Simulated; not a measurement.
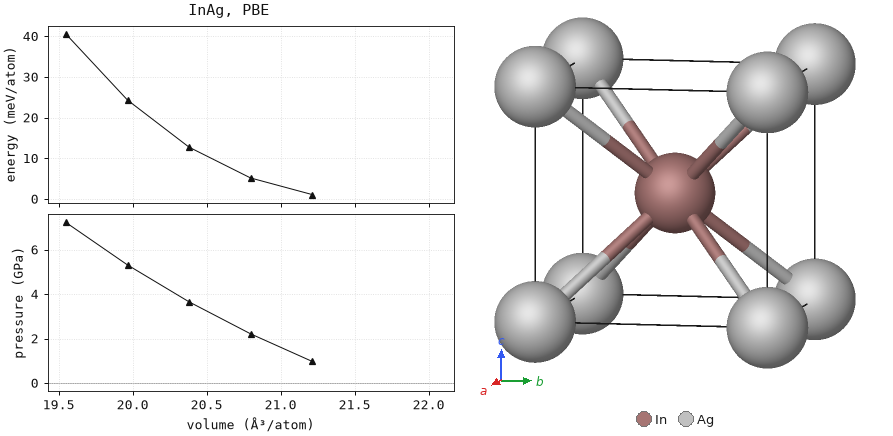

The picture above shows the energy and pressure against volume for InAg, space group Pm-3m (No. 221). The conventional cell is drawn beside the plot.

Structure:
```cif
data_structure
_symmetry_space_group_name_H-M 'P 1'
_symmetry_Int_Tables_number 1
_cell_length_a 3.4648
_cell_length_b 3.4648
_cell_length_c 3.4648
_cell_angle_alpha 90.000
_cell_angle_beta 90.000
_cell_angle_gamma 90.000
_cell_volume 41.59
loop_
_atom_site_label
_atom_site_type_symbol
_atom_site_fract_x
_atom_site_fract_y
_atom_site_fract_z
_atom_site_occupancy
In1 In 0.50000 0.50000 0.50000 1
Ag1 Ag 0.00000 0.00000 0.00000 1
```

How it was computed, with an electronic-structure code: all-electron LAPW DFT, no spin polarisation; energies at scaled volumes of the given cell, shape and fractions fixed, counted from the fit's minimum, third-order Birch-Murnaghan fit. Level: PBE.

- k mesh: 8×8×8
- occupations: Fermi–Dirac
- smearing width: 0.05 eV
- potentials: all electron LAPW, scalar relativistic
- program settings: basis error eV/atom 0.0005

The points at volume 21.63 Å³/atom and 22.04 Å³/atom are left out of the plot. What values does the calculation give there?

```tsv
volume (Å³/atom)	energy (meV/atom)	pressure (GPa)
21.63	0.01	-0.12
22.04	1.60	-1.08
```

Run time: a run of the PBE equation of state behind this (2 atoms in its input) needed 2.1 min on one thread of Arm Neoverse N1. The host was shared, and the program was a development build.
